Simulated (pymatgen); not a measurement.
# What a change of the lattice constants does to the lines of CoHgC₄N₄Se₄

CoHgC₄N₄Se₄, tetragonal, space group I4̄ (No. 82), with a = 11.281 Å and c = 4.621 Å. Kinematic patterns for Mo Kα₁ radiation (0.7093 Å), computed for this cell and for copies with all axes scaled by +0.5 % and +1.0 %.

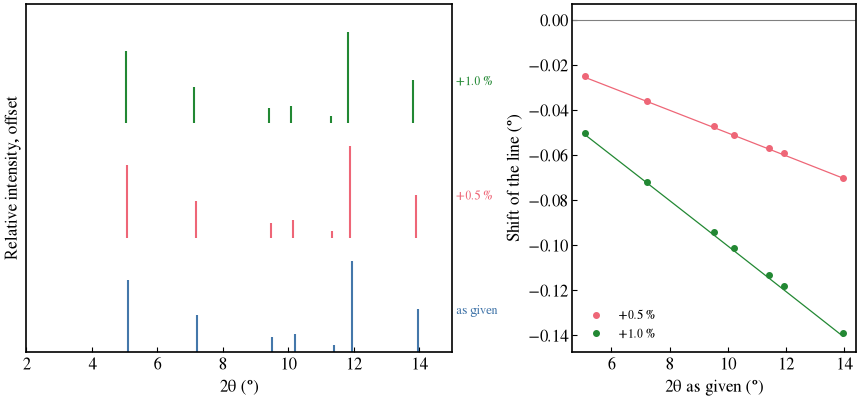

When every axis grows by 1.0 %, (110) at 5.10° moves by −0.05° and (301) at 13.97° by −0.14°. Differentiating Bragg's law gives Δ(2θ) = −2 tan θ · Δd/d (the curves on the right), so the same strain shifts lines at high angles most. That's why lattice constants are best taken from them.

What the underlying runs cost (pymatgen, X-ray powder pattern, CoHgC4Se4N4): 3 runs, 1.9 s each, on 1 thread of Arm Neoverse N1, shared host.
